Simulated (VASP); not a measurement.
# Single-point calculation of C (part 1 of 2)

The run: single-point calculation of C (Fd-3m, 36 atoms in the cell). Method and program: Kohn-Sham DFT of a periodic cell, LDA, VASP PAW LDA potentials, recommended, no spin polarisation (VASP 6.6.1).

The structure derives from an entry of the Crystallography Open Database. It belongs to a series of runs on one base structure; here: grid = ENCUT=650 dk=0.35 cell=3x3x2 ISMEAR=0 SIGMA=0.05 LREAL=Auto EDIFF=1e-06.

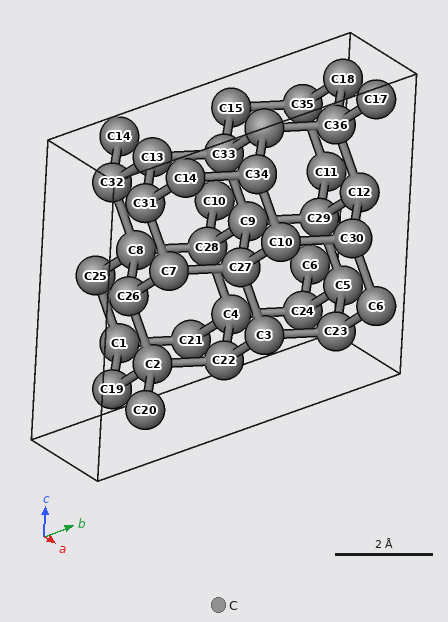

The input geometry (ball-and-stick view of the reduced cell, seen slightly off an axis; atoms are numbered from 1 in the order of the input). Near neighbours in the crystal (not all of them lie inside the picture): C has 4 C at 1.54 Å.

INCAR:
```
PREC = Accurate
ENCUT = 650
EDIFF = 1E-6
ISMEAR = 0
SIGMA = 0.05
LREAL = Auto
LASPH = T
NELM = 120
ALGO = Fast
ISIF = 2
LWAVE = F
LCHARG = F
NBANDS = 84
NCORE = 1
KPAR = 2
```

KPOINTS:
```
Automatic mesh
0
Gamma
  3 3 5
```

POSCAR:
```
C
1.0
    0.0000000000      5.3501100000      5.3501100000
    5.3501100000      0.0000000000      5.3501100000
    3.5667400000      3.5667400000      0.0000000000
C
36
Direct
    0.2500000000      0.2500000000      0.3750000000
    0.2500000000      0.2500000000      0.8750000000
    0.2500000000      0.5833333333      0.3750000000
    0.2500000000      0.5833333333      0.8750000000
    0.2500000000      0.9166666667      0.3750000000
    0.2500000000      0.9166666667      0.8750000000
    0.5833333333      0.2500000000      0.3750000000
    0.5833333333      0.2500000000      0.8750000000
    0.5833333333      0.5833333333      0.3750000000
    0.5833333333      0.5833333333      0.8750000000
    0.5833333333      0.9166666667      0.3750000000
    0.5833333333      0.9166666667      0.8750000000
    0.9166666667      0.2500000000      0.3750000000
    0.9166666667      0.2500000000      0.8750000000
    0.9166666667      0.5833333333      0.3750000000
    0.9166666667      0.5833333333      0.8750000000
    0.9166666667      0.9166666667      0.3750000000
    0.9166666667      0.9166666667      0.8750000000
    0.1666666667      0.1666666667      0.2500000000
    0.1666666667      0.1666666667      0.7500000000
    0.1666666667      0.5000000000      0.2500000000
    0.1666666667      0.5000000000      0.7500000000
    0.1666666667      0.8333333333      0.2500000000
    0.1666666667      0.8333333333      0.7500000000
    0.5000000000      0.1666666667      0.2500000000
    0.5000000000      0.1666666667      0.7500000000
    0.5000000000      0.5000000000      0.2500000000
    0.5000000000      0.5000000000      0.7500000000
    0.5000000000      0.8333333333      0.2500000000
    0.5000000000      0.8333333333      0.7500000000
    0.8333333333      0.1666666667      0.2500000000
    0.8333333333      0.1666666667      0.7500000000
    0.8333333333      0.5000000000      0.2500000000
    0.8333333333      0.5000000000      0.7500000000
    0.8333333333      0.8333333333      0.2500000000
    0.8333333333      0.8333333333      0.7500000000
```

Command:
```bash
cat potpaw_LDA.64/C/POTCAR > POTCAR
mpirun -np 4 vasp_std > vasp.out
```

OSZICAR:
```
N       E                     dE             d eps       ncg     rms          rms(c)
DAV:   1     0.585739536930E+03    0.58574E+03   -0.90197E+04  2688   0.202E+03
DAV:   2    -0.332790433186E+03   -0.91853E+03   -0.89026E+03  3368   0.339E+02
DAV:   3    -0.377663234429E+03   -0.44873E+02   -0.44565E+02  3096   0.749E+01
DAV:   4    -0.378792933119E+03   -0.11297E+01   -0.11259E+01  3168   0.123E+01
DAV:   5    -0.378824303289E+03   -0.31370E-01   -0.31336E-01  3104   0.196E+00    0.240E+01
RMM:   6    -0.368100952212E+03    0.10723E+02   -0.76109E+00  2749   0.912E+00    0.139E+01
RMM:   7    -0.364372798116E+03    0.37282E+01   -0.12782E+01  2895   0.121E+01    0.279E+00
RMM:   8    -0.364425653124E+03   -0.52855E-01   -0.84730E-01  2943   0.380E+00    0.871E-01
RMM:   9    -0.364424695859E+03    0.95727E-03   -0.26324E-01  3048   0.180E+00    0.307E-01
RMM:  10    -0.364426297829E+03   -0.16020E-02   -0.42274E-02  3049   0.762E-01    0.957E-02
RMM:  11    -0.364427388196E+03   -0.10904E-02   -0.14764E-02  3209   0.365E-01    0.300E-02
RMM:  12    -0.364427523193E+03   -0.13500E-03   -0.16575E-03  3102   0.149E-01    0.142E-02
RMM:  13    -0.364427579554E+03   -0.56361E-04   -0.51799E-04  3080   0.697E-02    0.126E-02
RMM:  14    -0.364427585649E+03   -0.60945E-05   -0.96340E-05  3087   0.315E-02    0.199E-03
RMM:  15    -0.364427588163E+03   -0.25136E-05   -0.25923E-05  2756   0.140E-02    0.838E-04
RMM:  16    -0.364427588526E+03   -0.36367E-06   -0.38589E-06  2133   0.607E-03
   1 F= -.36442759E+03 E0= -.36442759E+03  d E =-.548546E-12
```

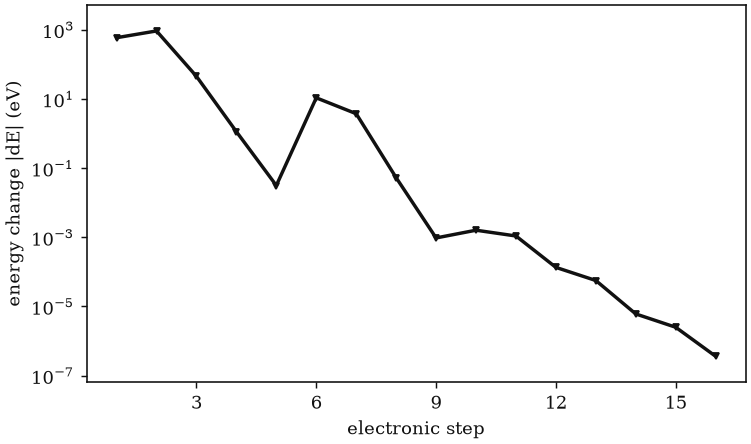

Convergence of the self-consistent field: energy change |dE| against the electronic step. It takes 16 electronic steps. The density is held fixed in the first few steps, and dE rises again when its update begins.

Parts of OUTCAR:
```
PREC = Accurate
   ENCUT = 650
   EDIFF = 1E-6
   ISMEAR = 0
   LREAL = Auto
   LASPH = T
   NELM = 120
   ISIF = 2

 Found     16 irreducible k-points:

 Following reciprocal coordinates:
            Coordinates               Weight
  0.000000  0.000000  0.000000      1.000000
  0.333333  0.000000  0.000000      4.000000
  0.333333  0.333333  0.000000      2.000000
 -0.333333  0.333333  0.000000      2.000000
  0.000000  0.000000  0.200000      2.000000
  0.333333  0.000000  0.200000      4.000000
   k-points           NKPTS =     16   k-points in BZ     NKDIM =     16   number of bands    NBANDS=     84
   number of dos      NEDOS =    301   number of ions     NIONS =     36
   total plane-waves  NPLWV = 172032
   dimension x,y,z NGX =    64 NGY =   64 NGZ =   42
   dimension x,y,z NGXF=   128 NGYF=  128 NGZF=   84
   ions per type =              36
   NGX,Y,Z   is equivalent  to a cutoff of  14.06, 14.06, 13.84 a.u.
   NGXF,Y,Z  is equivalent  to a cutoff of  28.12, 28.12, 27.68 a.u.
 SYSTEM =  unknown system
   PREC   = accura    normal or accurate (medium, high low for compatibility)
   ISTART =      0    job   : 0-new  1-cont  2-samecut
   ICHARG =      2    charge: 1-file 2-atom 10-const
   ISPIN  =      1    spin polarized calculation?
   LNONCOLLINEAR =      F non collinear calculations
   LSORBIT =      F    spin-orbit coupling
   LASPH  =      T    aspherical Exc in radial PAW
   ENCUT  =  650.0 eV  47.77 Ry    6.91 a.u.  15.73 15.73 10.49*2*pi/ulx,y,z
   NELM   =    120;   NELMIN=  2; NELMDL= -5     # of ELM steps
   EDIFF  = 0.1E-05   stopping-criterion for ELM
   LREAL  =      T    real-space projection
   EDIFFG = 0.1E-04   stopping-criterion for IOM
   NSW    =      0    number of steps for IOM
   IBRION =     -1    ionic relax: 0-MD 1-quasi-New 2-CG
   NFREE  =      0    steps in history (QN), initial steepest desc. (CG)
   ISIF   =      2    stress and relaxation
   ISYM   =      2    0-nonsym 1-usesym 2-fastsym
   POTIM  = 0.5000    time-step for ionic-motion
   TEBEG  =    0.0;   TEEND  =   0.0 temperature during run
   PSTRESS=    0.0 pullay stress
   NELECT =     144.0000    total number of electrons
   NUPDOWN=      -1.0000    fix difference up-down
   EMIN   =  10.00;   EMAX   =-10.00  energy-range for DOS
   EFERMI =   0.00;   METHOD = LEGACY
   ISMEAR =     0;   SIGMA  =   0.05  broadening in eV -4-tet -1-fermi 0-gaus
   EFERMI_NEDOS =   21; number of points for ismear=-14 and -15
   IALGO  =     68    algorithm
   IMIX   =      4    mixing-type and parameters
     AMIX     =   0.40;   BMIX     =  1.00
     AMIX_MAG =   1.60;   BMIX_MAG =  1.00
  volume/ion in A,a.u.               =       5.67        38.28
  Fermi-wavevector in a.u.,A,eV,Ry     =   1.457203  2.753714 28.891161  2.123440
  Thomas-Fermi vector in A             =   2.574032
   LORBIT       =      0    0 simple, 1 ext, 2 COOP (PROOUT), +10 PAW based schemes
   GGA     = CA    functional components
   LHFCALC =     F    Hartree Fock is set to
   AEXX    =    0.0000 exact exchange contribution
   IVDW    =     0    specifies the selected vdW correction
   LEPSILON=     F    determine dielectric tensor
   LRPA    =     F    only Hartree local field effects (RPA)
 non-spin polarized calculation
 RMM-DIIS sequential band-by-band and
 Gauss-broadening in eV      SIGMA  =   0.05
  energy-cutoff  :      650.00
  volume of cell :      204.19
 maximum number of plane-waves:      7700
   NGX = 31   NGY = 31   NGZ = 21

 number of electron     144.0000000 magnetization

 Free energy of the ion-electron system (eV)
  ---------------------------------------------------
  ext. energy  EPLUGINS =         0.00000000
  ---------------------------------------------------
  free energy    TOTEN  =      -364.42758853 eV

  energy without entropy =     -364.42758853  energy(sigma->0) =     -364.42758853

 E-fermi :   9.9546     XC(G=0): -13.4995     alpha+bet :-17.9722

 val. band max:        9.7202928275   @ k =   0.0000   0.0000   0.0000
 cond. band min:      13.8447150600   @ k =   0.0000   0.0000   0.0000
 fundamental gap:      4.1244222325
 Fermi energy:         9.9545686245

 k-point     1 :       0.0000    0.0000    0.0000
  band No.  band energies     occupation
      1     -11.5965      2.00000
      2      -8.5799      2.00000
      3      -8.5799      2.00000
      4      -8.5799      2.00000
      5      -8.5799      2.00000
      6      -7.5796      2.00000
      7      -7.5796      2.00000
      8      -6.9023      2.00000
      9      -6.9023      2.00000
     10      -5.7571      2.00000
     11      -4.9902      2.00000
     12      -4.9902      2.00000
     13      -4.9902      2.00000
     14      -4.9902      2.00000
     15      -4.1398      2.00000
     16      -4.1398      2.00000
     17      -3.9930      2.00000
     18      -3.9930      2.00000
     19      -3.6386      2.00000
     20      -1.9264      2.00000
     21      -1.9264      2.00000
     22      -1.0786      2.00000
     23      -1.0786      2.00000
     24      -0.7436      2.00000
     25      -0.7436      2.00000
     26      -0.3405      2.00000
     27      -0.3405      2.00000
     28      -0.3405      2.00000
     29      -0.3405      2.00000
     30       0.3207      2.00000
     31       0.3207      2.00000
     32       0.4183      2.00000
     33       0.4183      2.00000
     34       0.4183      2.00000
     35       0.4183      2.00000
     36       1.9470      2.00000
     37       1.9470      2.00000
     38       2.0599      2.00000
     39       2.0599      2.00000
     40       2.0599      2.00000
     41       2.0599      2.00000
     42       2.6839      2.00000
     43       2.6839      2.00000
     44       3.7844      2.00000
     45       3.7844      2.00000
     46       4.0855      2.00000
     47       4.0855      2.00000
     48       4.0903      2.00000
     49       4.0903      2.00000
     50       4.0904      2.00000
     51       4.0904      2.00000
     52       4.4161      2.00000
     53       4.4161      2.00000
     54       4.4161      2.00000
     55       4.4161      2.00000
     56       5.0436      2.00000
     57       5.0436      2.00000
     58       6.7693      2.00000
     59       6.7693      2.00000
     60       6.9314      2.00000
     61       6.9314      2.00000
     62       7.4098      2.00000
     63       7.4098      2.00000
     64       7.4098      2.00000
     65       7.4098      2.00000
     66       7.4098      2.00000
     67       7.4098      2.00000
     68       7.4098      2.00000
     69       7.4098      2.00000
     70       9.7203      2.00000
     71       9.7203      2.00000
     72       9.7203      2.00000
     73      13.8447      0.00000
     74      13.8447      0.00000
     75      14.9349      0.00000
     76      14.9349      0.00000
     77      14.9349      0.00000
     78      14.9349      0.00000
     79      15.2639      0.00000
     80      15.2640      0.00000
     81      15.2640      0.00000
     82      16.0069      0.00000
     83      16.0069      0.00000
     84      17.8495      0.00000

 k-point     2 :       0.3333    0.0000    0.0000
  band No.  band energies     occupation
      1     -11.2555      2.00000
      2     -10.2396      2.00000
      3      -8.9050      2.00000
      4      -8.5691      2.00000
      5      -7.6117      2.00000
      6      -6.8841      2.00000
      7      -6.4424      2.00000
      8      -6.3128      2.00000
      9      -6.2368      2.00000
     10      -6.0608      2.00000
     11      -5.9787      2.00000
     12      -5.8383      2.00000
     13      -5.6821      2.00000
     14      -5.2271      2.00000
     15      -3.9745      2.00000
     16      -3.7209      2.00000
     17      -3.2571      2.00000
     18      -2.9506      2.00000
     19      -2.9047      2.00000
     20      -2.8136      2.00000
     21      -2.3716      2.00000
     22      -1.9561      2.00000
     23      -1.8986      2.00000
     24      -1.6774      2.00000
     25      -1.5708      2.00000
     26      -1.3968      2.00000
     27      -1.2958      2.00000
     28      -0.8397      2.00000
     29      -0.5020      2.00000
     30       0.6751      2.00000
     31       0.7730      2.00000
     32       0.8163      2.00000
     33       1.1403      2.00000
     34       1.1583      2.00000
     35       1.6929      2.00000
     36       1.8074      2.00000
     37       2.3232      2.00000
     38       2.5886      2.00000
     39       2.6520      2.00000
     40       2.7544      2.00000
     41       2.8620      2.00000
     42       3.0481      2.00000
     43       3.1628      2.00000
     44       3.2151      2.00000
     45       3.5047      2.00000
     46       3.5928      2.00000
     47       3.8773      2.00000
     48       4.0518      2.00000
     49       4.1314      2.00000
     50       4.1643      2.00000
     51       4.2749      2.00000
     52       5.1478      2.00000
     53       5.1922      2.00000
     54       5.3077      2.00000
     55       5.3745      2.00000
     56       5.4269      2.00000
     57       5.5060      2.00000
     58       5.8016      2.00000
     59       5.8562      2.00000
     60       6.0574      2.00000
     61       6.1840      2.00000
     62       6.3414      2.00000
     63       6.5005      2.00000
     64       6.9855      2.00000
     65       6.9855      2.00000
     66       7.1189      2.00000
     67       7.2421      2.00000
     68       7.7463      2.00000
     69       8.2094      2.00000
     70       8.2094      2.00000
     71       9.1862      2.00000
     72       9.1862      2.00000
     73      14.3679      0.00000
     74      14.5445      0.00000
     75      14.8355      0.00000
     76      15.0127      0.00000
     77      15.2254      0.00000
     78      15.9639      0.00000
     79      15.9640      0.00000
     80      16.0672      0.00000
     81      16.3214      0.00000
     82      16.3233      0.00000
     83      16.3740      0.00000
     84      16.5782      0.00000

 k-point     3 :       0.3333    0.3333    0.0000
  band No.  band energies     occupation
      1     -11.1420      2.00000
      2      -9.7895      2.00000
      3      -9.4579      2.00000
      4      -9.4579      2.00000
      5      -7.1010      2.00000
      6      -6.8890      2.00000
      7      -6.8890      2.00000
      8      -6.5245      2.00000
      9      -6.0435      2.00000
     10      -5.1725      2.00000
     11      -5.1725      2.00000
     12      -4.7879      2.00000
     13      -4.7879      2.00000
     14      -4.6487      2.00000
     15      -4.6487      2.00000
     16      -4.6062      2.00000
     17      -4.2290      2.00000
     18      -4.2290      2.00000
     19      -3.1526      2.00000
     20      -2.4663      2.00000
     21      -2.4663      2.00000
     22      -2.0802      2.00000
     23      -1.5876      2.00000
     24      -1.5876      2.00000
     25      -1.5767      2.00000
     26      -1.5767      2.00000
     27      -1.0642      2.00000
     28      -0.8872      2.00000
     29      -0.8872      2.00000
     30      -0.1346      2.00000
     31      -0.1346      2.00000
     32       0.6891      2.00000
     33       1.7782      2.00000
     34       1.7782      2.00000
     35       1.8552      2.00000
     36       1.8552      2.00000
     37       2.5769      2.00000
     38       2.7689      2.00000
     39       2.7689      2.00000
     40       3.0323      2.00000
     41       3.0323      2.00000
     42       3.1232      2.00000
     43       3.1232      2.00000
     44       3.5403      2.00000
     45       3.5403      2.00000
     46       3.6060      2.00000
     47       3.6060      2.00000
     48       3.9277      2.00000
     49       3.9277      2.00000
     50       4.1444      2.00000
     51       4.1444      2.00000
     52       5.3730      2.00000
     53       5.3730      2.00000
     54       5.5011      2.00000
     55       5.9049      2.00000
     56       5.9049      2.00000
     57       6.0864      2.00000
     58       6.0864      2.00000
     59       6.1203      2.00000
     60       6.1968      2.00000
     61       6.1968      2.00000
     62       6.2678      2.00000
     63       6.2678      2.00000
     64       6.5404      2.00000
     65       6.7239      2.00000
     66       6.8407      2.00000
     67       6.9054      2.00000
     68       8.2340      2.00000
     69       8.2340      2.00000
     70       8.2761      2.00000
     71       8.2761      2.00000
     72       8.6951      2.00000
     73      14.0174      0.00000
     74      14.2827      0.00000
     75      14.8838      0.00000
     76      14.8838      0.00000
     77      14.9371      0.00000
     78      15.1011      0.00000
     79      15.6972      0.00000
     80      15.6973      0.00000
     81      16.3628      0.00000
     82      16.4029      0.00000
     83      16.7833      0.00000
     84      17.0946      0.00000
```
